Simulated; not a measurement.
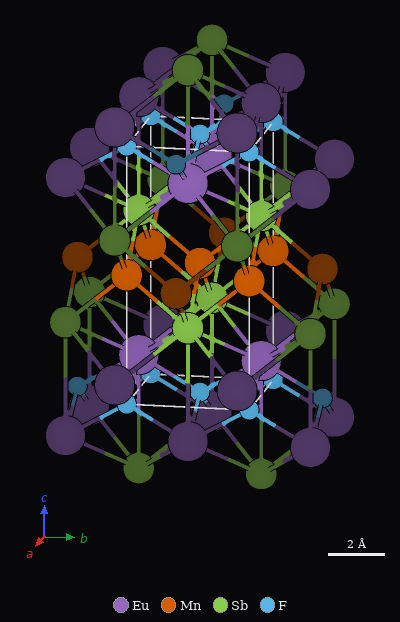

**Figure 1.** The input geometry (ball-and-stick view of the cell of the calculation, seen slightly off an axis; neighbours outside the cell are drawn fainter). An atom can appear more than once, as a periodic image.

# Run report: EuMnSbF, geometry relaxation (part 1 of 3)

System: EuMnSbF (P4/nmm, 8 atoms in the cell).
Method: DFT PBE+U, scalar-relativistic, plane waves, PAW, Ueff = 4 eV on Eu f; Ueff = 7 eV on Mn d, spin-polarised.

The structure derives from an entry of the Crystallography Open Database. Figures and captions count atoms from 1; the log counts them from 0 in places.

## The program's output
```
Eu: projections on atomic orbitals take those of the free atom [Kr 4d10] 4f7 5s2 5p6 5d0 6s2, of charge +0.00 (hamiltonian.pseudopotentials.projection_atoms); the dataset's partial waves leave at most 1.0e-3 of an orbital's norm unspanned inside its sphere
Mn: projections on atomic orbitals take those of the free atom [Ne] 3s2 3p6 3d5 4s2, of charge +0.00 (hamiltonian.pseudopotentials.projection_atoms); the dataset's partial waves leave at most 9.0e-7 of an orbital's norm unspanned inside its sphere
Sb: projections on atomic orbitals take those of the free atom [Kr] 4d10 5s2 5p3, of charge +0.00 (hamiltonian.pseudopotentials.projection_atoms); the dataset's partial waves leave at most 3.6e-6 of an orbital's norm unspanned inside its sphere
F: projections on atomic orbitals take those of the free atom [He] 2s2 2p5, of charge +0.00 (hamiltonian.pseudopotentials.projection_atoms); the dataset's partial waves leave at most 1.6e-8 of an orbital's norm unspanned inside its sphere
Engine: dft, aarch64-unknown-linux-gnu
Pseudopotentials: kind: paw
Pseudopotential: Eu, paw, valence charge 17, recommended cutoff 420 eV (normal), Eu.paw
Pseudopotential: Mn, paw, valence charge 15, recommended cutoff 420 eV (normal), Mn.paw
Pseudopotential: Sb, paw, valence charge 15, recommended cutoff 420 eV (normal), Sb.paw
Pseudopotential: F, paw, valence charge 7, recommended cutoff 420 eV (normal), F.paw
Functional definition: PBE
  parameter kappa = 0.804
  parameter beta = 0.06672455060314922
  exchange = pbe_x(kappa = kappa, mu = beta*pi^2/3)
  correlation = pbe_c(beta = beta)
Crystal: 8 atoms, lattice volume = 190.002 Å³
Basis set: ecut = 420 eV, 3751 PW (Γ), exchange–correlation on 60×60×128 points (8 copies of the dense FFT grid, shifted against one another)
Bands: 80, of which v1, the nominal top of the filled ones, is band 54 counted from 1 (53 counted from 0)
Symmetry: 16 space group operations
Space group: P4/nmm (ITA 129), of the structure as read, at distance tolerance 5.7e-5 Å
Magnetic group: BNS 129.411 (UNI 1071), of the structure as read, at distance tolerance 5.7e-5 Å
k-points: 45 of 256
Non-local potential: Eu, projectors of the file, l = 0: 3, l = 1: 2, l = 2: 2, l = 3: 3
Non-local potential: Mn, projectors of the file, l = 0: 3, l = 1: 2, l = 2: 3, l = 3: 1
Non-local potential: Sb, projectors of the file, l = 0: 2, l = 1: 2, l = 2: 2, l = 3: 2
Non-local potential: F, projectors of the file, l = 0: 2, l = 1: 2, l = 2: 1
PAW form: soft (Blöchl's): semilocal exchange-correlation on the pseudo side does not see the compensation charge
PAW one-centre angular grid: Eu, 590 points (default); XC on 64 Gauss nodes
PAW one-centre angular grid: Mn, 590 points (default); XC on 64 Gauss nodes
PAW one-centre angular grid: Sb, 590 points (default); XC on 64 Gauss nodes
PAW one-centre angular grid: F, 110 points (default); XC on 64 Gauss nodes
Initial density: superposition of atomic densities (chi_scale 0.1, normalization cell, long waves kept whole (reshape's long-wave potential 6.51 eV rms))
Starting moments: Σ|m| = 25.26 μB on 4 of 8 sites
Initial wavefunctions: pseudopotential atomic-orbital guess
Functional: x = pbe(κ = 0.804, μ = 0.2195149727645171), c = pbe(β = 0.06672455060314922)
SCF iter   1: F=—  HF=-40209.873998 eV  |F-HF|=—  |Δ(HF+E_count)|=         —  Δρ=5.33e-1 (↑5.33e-1 ↓5.17e-1)  dr2=5.91e3  dr2_m=1.13e2  M=1.699 μB ∫|m|=1.912 μB  β_m=0.30  ethr=3.10e-3  ⟨swp⟩=16.6  Hψ=51642  notcnv=0  defer=28
preconditioner: auto → Kerker (q_TF=auto, 2.483 Å⁻¹)  [metal: Δε(μ)=0.008 eV  Ē_g=13.548 eV  σ=0.020 eV  W_gap=0.22  n_scr=54 (ndim 8)  ℏωp=20.5 eV  f_vac=0.000  D(μ)=4.30/eV (n_scr^D=30)]
spin=Collinear: Kerker preconditioning applied to the charge; magnetization (m = ρ↑ − ρ↓) channel mixes plain (no charge-response kernel on spin).
SCF iter   2: F=—  HF=-40142.180959 eV  |F-HF|=—  |Δ(HF+E_count)|=    6.77e1  Δρ=6.39e-1 (↑4.28e-1 ↓6.39e-1)  dr2=2.09e3  dr2_m=3.00e1  M=8.000 μB ∫|m|=9.260 μB  β_m=0.30  ethr=3.10e-3  ⟨swp⟩=7.2  Hψ=35042  notcnv=0  defer=906
SCF iter   3: F=—  HF=-40099.779621 eV  |F-HF|=—  |Δ(HF+E_count)|=    4.24e1  Δρ=4.22e-1 (↑4.22e-1 ↓3.46e-1)  dr2=2.21e3  dr2_m=2.42e1  M=2.642 μB ∫|m|=2.994 μB  β_m=0.30  ethr=3.10e-3  ⟨swp⟩=12.0  Hψ=33608  notcnv=0  defer=1036
SCF iter   4: F=—  HF=-39996.174060 eV  |F-HF|=—  |Δ(HF+E_count)|=    1.04e2  Δρ=3.71e-1 (↑3.71e-1 ↓3.03e-1)  dr2=1.81e3  dr2_m=9.95e0  M=3.159 μB ∫|m|=3.607 μB  β_m=0.30  ethr=3.10e-3  ⟨swp⟩=12.0  Hψ=33930  notcnv=0  defer=1362
SCF iter   5: F=—  HF=-40085.139378 eV  |F-HF|=—  |Δ(HF+E_count)|=    8.90e1  Δρ=5.27e-1 (↑5.27e-1 ↓5.24e-1)  dr2=2.79e3  dr2_m=1.35e1  M=2.029 μB ∫|m|=2.073 μB  β_m=0.30  ethr=3.10e-3  ⟨swp⟩=14.9  Hψ=48072  notcnv=0  defer=1104
SCF iter   6: F=—  HF=-39954.820105 eV  |F-HF|=—  |Δ(HF+E_count)|=    1.30e2  Δρ=4.04e-1 (↑2.40e-1 ↓4.04e-1)  dr2=1.40e3  dr2_m=1.82e1  M=4.355 μB ∫|m|=5.732 μB  β_m=0.30  ethr=3.10e-3  ⟨swp⟩=9.5  Hψ=37394  notcnv=0  defer=1018
SCF iter   7: F=—  HF=-39925.029715 eV  |F-HF|=—  |Δ(HF+E_count)|=    2.98e1  Δρ=4.61e-1 (↑4.11e-1 ↓4.61e-1)  dr2=2.21e3  dr2_m=4.81e0  M=2.096 μB ∫|m|=2.140 μB  β_m=0.30  ethr=3.10e-3  ⟨swp⟩=10.3  Hψ=27179  notcnv=0  defer=931
SCF iter   8: F=—  HF=-39927.687320 eV  |F-HF|=—  |Δ(HF+E_count)|=    2.66e0  Δρ=3.59e-1 (↑3.59e-1 ↓3.35e-1)  dr2=1.65e3  dr2_m=1.48e0  M=2.093 μB ∫|m|=2.105 μB  β_m=0.30  ethr=3.10e-3  ⟨swp⟩=10.1  Hψ=28316  notcnv=0  defer=945
SCF iter   9: F=—  HF=-39912.863663 eV  |F-HF|=—  |Δ(HF+E_count)|=    1.48e1  Δρ=3.62e-1 (↑3.62e-1 ↓3.45e-1)  dr2=1.37e3  dr2_m=8.17e-1  M=1.220 μB ∫|m|=1.429 μB  β_m=0.30  ethr=3.10e-3  ⟨swp⟩=10.0  Hψ=26396  notcnv=0  defer=1004
SCF iter  10: F=—  HF=-39877.586939 eV  |F-HF|=—  |Δ(HF+E_count)|=    3.53e1  Δρ=3.34e-1 (↑3.34e-1 ↓2.79e-1)  dr2=2.37e1  dr2_m=1.61e2  M=17.378 μB ∫|m|=17.710 μB  β_m=1.00  ethr=3.10e-3  ⟨swp⟩=8.2  Hψ=23098  notcnv=1  defer=945
SCF iter  11: F=—  HF=-39873.369545 eV  |F-HF|=—  |Δ(HF+E_count)|=    4.22e0  Δρ=1.61e-1 (↑8.40e-2 ↓1.61e-1)  dr2=2.09e2  dr2_m=4.00e0  M=17.763 μB ∫|m|=18.657 μB  β_m=0.30  ethr=3.10e-3  ⟨swp⟩=7.9  Hψ=20631  notcnv=0  defer=896
SCF iter  12: F=—  HF=-39898.951157 eV  |F-HF|=—  |Δ(HF+E_count)|=    2.56e1  Δρ=1.25e-1 (↑1.14e-1 ↓1.25e-1)  dr2=1.59e2  dr2_m=4.46e0  M=18.612 μB ∫|m|=20.025 μB  β_m=1.00  ethr=3.10e-3  ⟨swp⟩=5.7  Hψ=16235  notcnv=0  defer=841
SCF iter  13: F=—  HF=-39909.871043 eV  |F-HF|=—  |Δ(HF+E_count)|=    1.09e1  Δρ=1.40e-1 (↑1.40e-1 ↓1.00e-1)  dr2=1.76e1  dr2_m=2.41e1  M=23.914 μB ∫|m|=24.191 μB  β_m=1.00  ethr=3.10e-3  ⟨swp⟩=6.9  Hψ=17714  notcnv=0  defer=835
SCF iter  14: F=—  HF=-39910.576569 eV  |F-HF|=—  |Δ(HF+E_count)|=   7.06e-1  Δρ=5.46e-2 (↑5.46e-2 ↓1.83e-2)  dr2=1.39e1  dr2_m=1.44e0  M=24.000 μB ∫|m|=24.383 μB  β_m=1.00  ethr=3.10e-3  ⟨swp⟩=5.8  Hψ=16757  notcnv=0  defer=804
SCF iter  15: F=—  HF=-39916.977301 eV  |F-HF|=—  |Δ(HF+E_count)|=    6.40e0  Δρ=4.96e-2 (↑4.96e-2 ↓1.71e-2)  dr2=9.85e0  dr2_m=8.30e-1  M=24.000 μB ∫|m|=24.382 μB  β_m=0.30  ethr=3.10e-3  ⟨swp⟩=5.7  Hψ=14818  notcnv=0  defer=785
Mixer restart at iter 15: flushing history
spin-set hold released at iteration 15 (site moments contracting): the magnetisation degrees of freedom join the quasi-Newton model from the next iteration; the mixer history was flushed
SCF iter  16: F=—  HF=-39918.341677 eV  |F-HF|=—  |Δ(HF+E_count)|=    1.36e0  Δρ=2.57e-2 (↑2.57e-2 ↓1.30e-2)  dr2=4.39e0  dr2_m=2.43e-1  M=24.000 μB ∫|m|=24.376 μB  β_m=0.51  ethr=3.10e-3  ⟨swp⟩=8.2  Hψ=22014  notcnv=0  defer=876
SCF iter  17: F=—  HF=-39920.477749 eV  |F-HF|=—  |Δ(HF+E_count)|=    2.14e0  Δρ=6.88e-3 (↑6.88e-3 ↓6.81e-3)  dr2=1.26e0  dr2_m=2.85e-2  M=24.000 μB ∫|m|=24.368 μB  β_m=0.58  ethr=3.10e-3  ⟨swp⟩=9.0  Hψ=25115  notcnv=0  defer=915
SCF iter  18: F=—  HF=-39920.422505 eV  |F-HF|=—  |Δ(HF+E_count)|=   5.52e-2  Δρ=3.68e-3 (↑3.68e-3 ↓2.97e-3)  dr2=4.26e-1  dr2_m=7.84e-3  M=24.000 μB ∫|m|=24.345 μB  β_m=0.79  ethr=1.16e-3  ⟨swp⟩=8.1  Hψ=18376  notcnv=0  defer=947
SCF iter  19: F=—  HF=-39920.359710 eV  |F-HF|=—  |Δ(HF+E_count)|=   6.28e-2  Δρ=1.95e-3 (↑1.95e-3 ↓1.46e-3)  dr2=6.03e-2  dr2_m=2.03e-3  M=24.000 μB ∫|m|=24.316 μB  β_m=0.83  ethr=3.94e-4  ⟨swp⟩=8.1  Hψ=15348  notcnv=0  defer=947
SCF iter  20: F=—  HF=-39920.350043 eV  |F-HF|=—  |Δ(HF+E_count)|=   9.67e-3  Δρ=1.62e-3 (↑1.62e-3 ↓8.58e-4)  dr2=2.16e-2  dr2_m=8.65e-4  M=24.000 μB ∫|m|=24.305 μB  β_m=0.78  ethr=5.58e-5  ⟨swp⟩=8.1  Hψ=15937  notcnv=0  defer=962
SCF iter  21: F=—  HF=-39920.346635 eV  |F-HF|=—  |Δ(HF+E_count)|=   3.41e-3  Δρ=4.23e-4 (↑4.23e-4 ↓3.90e-4)  dr2=5.70e-3  dr2_m=1.08e-5  M=24.000 μB ∫|m|=24.304 μB  β_m=0.89  ethr=2.00e-5  ⟨swp⟩=6.3  Hψ=14024  notcnv=0  defer=919
SCF iter  22: F=—  HF=-39920.345551 eV  |F-HF|=—  |Δ(HF+E_count)|=   1.08e-3  Δρ=1.61e-4 (↑1.61e-4 ↓1.57e-4)  dr2=4.17e-4  dr2_m=9.66e-6  M=24.000 μB ∫|m|=24.304 μB  β_m=0.94  ethr=5.28e-6  ⟨swp⟩=6.0  Hψ=13001  notcnv=0  defer=899
SCF iter  23: F=—  HF=-39920.345587 eV  |F-HF|=—  |Δ(HF+E_count)|=   3.53e-5  Δρ=1.31e-4 (↑1.31e-4 ↓9.64e-5)  dr2=1.08e-4  dr2_m=2.21e-6  M=24.000 μB ∫|m|=24.304 μB  β_m=0.97  ethr=3.86e-7  ⟨swp⟩=3.5  Hψ=11648  notcnv=0  defer=877
SCF iter  24: F=—  HF=-39920.345587 eV  |F-HF|=—  |Δ(HF+E_count)|=   6.23e-7  Δρ=1.12e-4 (↑1.12e-4 ↓8.97e-5)  dr2=4.52e-5  dr2_m=1.68e-6  M=24.000 μB ∫|m|=24.304 μB  β_m=0.80  ethr=1.00e-7  ⟨swp⟩=2.7  Hψ=11210  notcnv=0  defer=867
SCF iter  25: F=—  HF=-39920.345578 eV  |F-HF|=—  |Δ(HF+E_count)|=   9.15e-6  Δρ=3.30e-5 (↑3.30e-5 ↓1.41e-5)  dr2=3.98e-6  dr2_m=4.60e-7  M=24.000 μB ∫|m|=24.304 μB  β_m=0.83  ethr=4.18e-8  ⟨swp⟩=2.3  Hψ=11825  notcnv=0  defer=865
SCF iter  26: F=—  HF=-39920.345579 eV  |F-HF|=—  |Δ(HF+E_count)|=   5.78e-7  Δρ=9.29e-6 (↑9.29e-6 ↓8.40e-6)  dr2=8.85e-7  dr2_m=8.60e-9  M=24.000 μB ∫|m|=24.304 μB  β_m=0.92  ethr=3.68e-9  ⟨swp⟩=2.3  Hψ=10224  notcnv=0  defer=863
SCF iter  27: F=—  HF=-39920.345579 eV  |F-HF|=—  |Δ(HF+E_count)|=   3.32e-7  Δρ=4.78e-6 (↑4.78e-6 ↓3.74e-6)  dr2=2.22e-7  dr2_m=3.61e-9  M=24.000 μB ∫|m|=24.304 μB  β_m=0.96  ethr=8.20e-10  ⟨swp⟩=2.5  Hψ=9984  notcnv=0  defer=862
iter 28 did not close the SCF: its close was put off until two iterations running show no level that it waits for move by more than its bar (scf_convergence_deferred on its scf_iter line)
SCF iter  28: F=-39920.345579 eV  HF=-39920.345579 eV  |F-HF|=2.46e-8  |Δ(HF+E_count)|=   6.03e-8  Δρ=2.44e-6 (↑2.44e-6 ↓1.92e-6)  dr2=5.34e-8  dr2_m=8.13e-10  M=24.000 μB ∫|m|=24.304 μB  β_m=0.98  ethr=9.26e-11  ⟨swp⟩=18.4  Hψ=52567  notcnv=0
iter 29 did not close the SCF: its close was put off until two iterations running show no level that it waits for move by more than its bar (scf_convergence_deferred on its scf_iter line)
SCF iter  29: F=-39920.345579 eV  HF=-39920.345579 eV  |F-HF|=1.36e-8  |Δ(HF+E_count)|=   8.61e-9  Δρ=1.82e-6 (↑1.82e-6 ↓1.16e-6)  dr2=1.43e-8  dr2_m=7.17e-10  M=24.000 μB ∫|m|=24.304 μB  β_m=0.83  ethr=4.94e-11  ⟨swp⟩=3.0  Hψ=23848  notcnv=0
SCF iter  30: F=-39920.345579 eV  HF=-39920.345579 eV  |F-HF|=4.10e-9  |Δ(HF+E_count)|=   2.66e-9  Δρ=7.61e-7 (↑7.61e-7 ↓2.96e-7)  dr2=4.70e-9  dr2_m=2.08e-10  M=24.000 μB ∫|m|=24.304 μB  ethr=1.32e-11  ⟨swp⟩=2.1  Hψ=20555  notcnv=0
SCF 1 converged in 30 iterations: F = -39920.345579 eV  dr2 = 4.70e-9
  greatest PAW one-centre occupation: 1.003 electrons in one spin orbital (limit 2), on the Mn atom at site 3 (counted from 0), in its partial waves of l = 1
relax step   1: F+E_penalty+E_count = -39920.34557912 eV  Δ(F+E_penalty+E_count) = +0.000e0 eV  max|allowed force component| = 2.133e-2 eV/Å  Δτ_max = 0.0000 Å  P = +0.390 GPa  Ω = 190.002 Å³  (30 SCF iters, dr2 threshold 1.00e-7 eV, accepted)
Crystal: 8 atoms, lattice volume = 193.285 Å³
Basis set: ecut = 420 eV, 3801 PW (Γ), exchange–correlation on 60×60×128 points (8 copies of the dense FFT grid, shifted against one another)
Initial density: handed on by an earlier stage of this run
Starting moments: Σ|m| = 25.26 μB on 4 of 8 sites; this step starts from the density that it was given
Initial wavefunctions: those handed on with the density
iter 1 solved again at ethr=3.90e-5 eV; its pass at ethr=3.10e-3 eV (dr2=4.21e-2 eV) is discarded
```

Timing: the PBE+U cell relaxation behind this (8 atoms in its input) took 2.6 min on 8 threads of Arm Neoverse V1, with a peak memory of 1.9 GiB. The command was `dft run input.yaml --threads 8 --pin off --max-ram 14336MiB --backend cpu --events-out ev --progress --plain --runs-dir out`. The host was shared with other jobs. The program was a development build.
